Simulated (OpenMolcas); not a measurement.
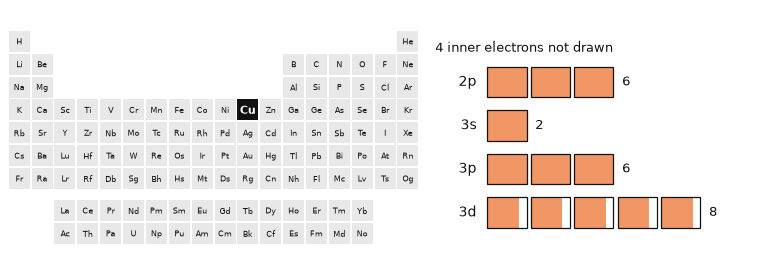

Figure 1. Left, the place of copper in the periodic table; right, the outer shells of the leading configuration of the lowest level: a box for each of the 2l + 1 orbitals, shaded by the share of the shell that is filled, with the electron count at the right.

Run report: Cu³⁺, multiconfigurational calculation

Cu³⁺, among 4 point charges of −1.5 e at 2.28 Å, tetrahedron (Td), whose field is part of the energies. Computed at this level: state-averaged SS-CASPT2, IPEA shift 0.25, imaginary shift 0.1 hartree, closed shells 3s 3p correlated, active space 8 electrons in the shell 3d, basis ANO-RCC-VTZP, DKH2 scalar Hamiltonian, spin-orbit coupling by RASSI with atomic mean-field integrals (OpenMolcas).

## Input
```
&GATEWAY
Coord
1

Cu 0.0 0.0 0.0
Basis=ANO-RCC-VTZP
Group=NoSym
NoMove
AngMom=0.0 0.0 0.0
AMFI
XField
4 Angstrom 0
1.316359 1.316359 1.316359 -1.500000
1.316359 -1.316359 -1.316359 -1.500000
-1.316359 1.316359 -1.316359 -1.500000
-1.316359 -1.316359 1.316359 -1.500000
&SEWARD
&RASSCF
FileOrb=start.orb
Symmetry=1
Spin=3
nActEl=8 0 0
Inactive=9
Ras2=5
CIRoot=10 10 1
SDav=10
CIMx=300
Iter=120 100
PrWF=0.3
OrbListing=Nothing
MaxOrb=0
>>> COPY $Project.JobIph JOB001
&RASSCF
FileOrb=start.orb
Symmetry=1
Spin=1
nActEl=8 0 0
Inactive=9
Ras2=5
CIRoot=15 15 1
SDav=15
CIMx=300
Iter=120 100
PrWF=0.3
OrbListing=Nothing
MaxOrb=0
>>> COPY $Project.JobIph JOB002
&RASSI
NrOfJobIphs=2 10 15
1 2 3 4 5 6 7 8 9 10
1 2 3 4 5 6 7 8 9 10 11 12 13 14 15
IphNames
JOB001
JOB002
EJob
SpinOrbit
DIPRint=1.0
SOCoupling=1000.0
Subsets=2
Property=9
'ANGMOM' 1 'ANGMOM' 2 'ANGMOM' 3 'MLTPL  1' 1 'MLTPL  1' 2 'MLTPL  1' 3
'AMFI' 1 'AMFI' 2 'AMFI' 3
SOProperty=3
'ANGMOM' 1 'ANGMOM' 2 'ANGMOM' 3
>>> COPY JOB001 $Project.JobIph
&CASPT2
Multistate=10 1 2 3 4 5 6 7 8 9 10
NoMult
Frozen=5
IPEA=0.25
Imaginary=0.1
MaxIter=60
WThr=0.0 0.3 0.05
PrWF=0.5
NoMix
>>> COPY JOB002 $Project.JobIph
&CASPT2
Multistate=15 1 2 3 4 5 6 7 8 9 10 11 12 13 14 15
NoMult
Frozen=5
IPEA=0.25
Imaginary=0.1
MaxIter=60
WThr=0.0 0.3 0.05
PrWF=0.5
NoMix
```

The file start.orb holds starting orbitals from an earlier step. A driver script formed the levels outside the program, from RASSI's spin-orbit matrix and the CASPT2 energies (for multi-state variants, the effective Hamiltonian), averaged over the components of each term or state. The log and the time are those of the CASPT2 step.

Launched with:
```bash
OMP_NUM_THREADS=1 MOLCAS_MEM=1689 MOLCAS_PROJECT=a pymolcas a.inp > a.log  # once for each step of the input, in one work folder
```

## Log (extracts)
```
--- CASPT2 ---
Orbital specifications:
      -----------------------

      Symmetry species                           1
                                                 a
      Frozen orbitals                            5
      Inactive orbitals                          4
      Active orbitals                            5
      Secondary orbitals                        45
      Deleted orbitals                           0
      Number of basis functions                 59
Type of calculation                        SS-CASPT2
      Fock operator                              state-specific
      IPEA shift                                 0.25
      Real shift                                 0.00
      Imaginary shift                            0.10
      The input orbitals will be transformed to quasi-canonical
Reference energy:       -1655.1644566738
      E2 (Non-variational):      -0.6049646187
      Shift correction:          -0.0000609920
      E2 (Variational):          -0.6050256107
      Total energy:           -1655.7694822845
      Residual norm:              0.0000000464
      Reference weight:           0.95022
      Contributions to the CASPT2 correlation energy
      Active & Virtual Only:         -0.2522105019
      One Inactive Excited:          -0.2678098239
      Two Inactive Excited:          -0.0849442930
Reference energy:       -1655.1644566738
      E2 (Non-variational):      -0.6064065367
      Shift correction:          -0.0000619876
      E2 (Variational):          -0.6064685243
      Total energy:           -1655.7709251981
      Residual norm:              0.0000000508
      Reference weight:           0.94988
      Contributions to the CASPT2 correlation energy
      Active & Virtual Only:         -0.2530445600
      One Inactive Excited:          -0.2683533071
      Two Inactive Excited:          -0.0850086697
::    CASPT2 Root  1     Total energy:  -1655.76948228
::    CASPT2 Root  2     Total energy:  -1655.77092520
::    CASPT2 Root  3     Total energy:  -1655.76988720
::    CASPT2 Root  4     Total energy:  -1655.77098141
::    CASPT2 Root  5     Total energy:  -1655.77067901
::    CASPT2 Root  6     Total energy:  -1655.76898605
::    CASPT2 Root  7     Total energy:  -1655.76609219
::    CASPT2 Root  8     Total energy:  -1655.68653466
::    CASPT2 Root  9     Total energy:  -1655.68648041
::    CASPT2 Root 10     Total energy:  -1655.68647820
--- CASPT2 ---
Orbital specifications:
      -----------------------

      Symmetry species                           1
                                                 a
      Frozen orbitals                            5
      Inactive orbitals                          4
      Active orbitals                            5
      Secondary orbitals                        45
      Deleted orbitals                           0
      Number of basis functions                 59
Type of calculation                        SS-CASPT2
      Fock operator                              state-specific
      IPEA shift                                 0.25
      Real shift                                 0.00
      Imaginary shift                            0.10
      The input orbitals will be transformed to quasi-canonical
Reference energy:       -1655.0790542334
      E2 (Non-variational):      -0.6248831828
      Shift correction:          -0.0000666653
      E2 (Variational):          -0.6249498481
      Total energy:           -1655.7040040815
      Residual norm:              0.0000000235
      Reference weight:           0.94701
      Contributions to the CASPT2 correlation energy
      Active & Virtual Only:         -0.2620180621
      One Inactive Excited:          -0.2692082093
      Two Inactive Excited:          -0.0936569113
Reference energy:       -1655.0790542334
      E2 (Non-variational):      -0.6248708464
      Shift correction:          -0.0000666423
      E2 (Variational):          -0.6249374887
      Total energy:           -1655.7039917221
      Residual norm:              0.0000000224
      Reference weight:           0.94701
      Contributions to the CASPT2 correlation energy
      Active & Virtual Only:         -0.2619807088
      One Inactive Excited:          -0.2692342661
      Two Inactive Excited:          -0.0936558715
::    CASPT2 Root  1     Total energy:  -1655.70400408
::    CASPT2 Root  2     Total energy:  -1655.70399172
::    CASPT2 Root  3     Total energy:  -1655.70391706
::    CASPT2 Root  4     Total energy:  -1655.70315660
::    CASPT2 Root  5     Total energy:  -1655.70313491
::    CASPT2 Root  6     Total energy:  -1655.65467845
::    CASPT2 Root  7     Total energy:  -1655.65478410
::    CASPT2 Root  8     Total energy:  -1655.65474209
::    CASPT2 Root  9     Total energy:  -1655.65458225
::    CASPT2 Root 10     Total energy:  -1655.65458771
::    CASPT2 Root 11     Total energy:  -1655.65212685
::    CASPT2 Root 12     Total energy:  -1655.65317483
::    CASPT2 Root 13     Total energy:  -1655.65193600
::    CASPT2 Root 14     Total energy:  -1655.65446827
::    CASPT2 Root 15     Total energy:  -1655.49466686
```

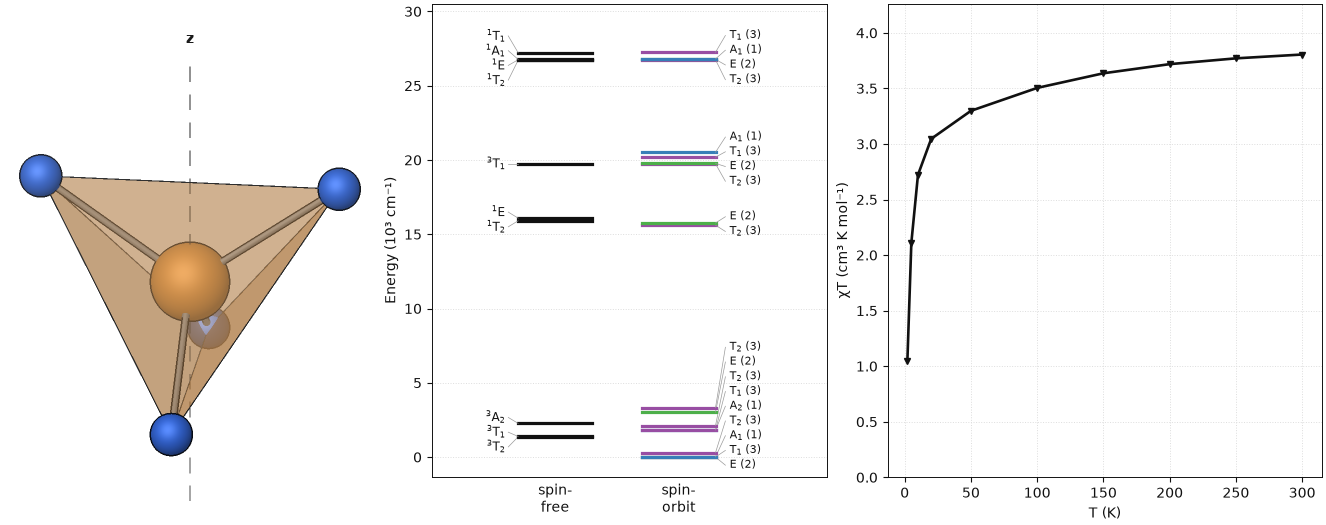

Figure 2. Cu³⁺ (3d⁸) among 4 point charges of −1.5 e at 2.28 Å, arranged as: tetrahedron (Td), with its levels and susceptibility. Labels give the representation in O, Td, D4 or D3 as the site allows (double group for half-integer spin) where it could be assigned and, in brackets, the degeneracy; spin-free states, where drawn, share the zero of the spin-orbit levels. Powder susceptibility by Van Vleck's formula. The ground level is E, doubly degenerate, 100 % from states of spin multiplicity 3. Its principal g values are all close to zero. The next level lies at 7.3 cm⁻¹ (T₁). The lowest spin-free state is ³T₂, from the free-ion F term; of the same spin there follow at 26 cm⁻¹ (³T₁), 905 cm⁻¹ (³A₂) and 18,400 cm⁻¹ (³T₁) above it. χT is 1.05 cm³ K mol⁻¹ at 2 K and 3.81 at 300 K, an effective moment of 5.52 μB.

## Summary

- outcome: converged; degenerate states are split by up to 438 cm⁻¹
- energy of the lowest spin-free term: −1655.77022 hartree
- energy of the lowest spin-orbit level: −1655.77644 hartree
- CASPT2 correlation energy: −0.6058 hartree
- largest spread among components of a term: 437.9 cm⁻¹
- lowest reference weight: 0.942
- hardware: 1 thread of Arm Neoverse V1, 24 GiB of memory available, shared host
- wall time: 6.4 s

## Remarks

The components of ³T2, which symmetry makes degenerate, are split by 438 cm⁻¹ in CASPT2, and those of 2 more by over 50 cm⁻¹. This is an artefact; the levels of such states rest on averages and are uncertain by about as much. Limits: point charges lack covalency, field too small at true ligand charges.
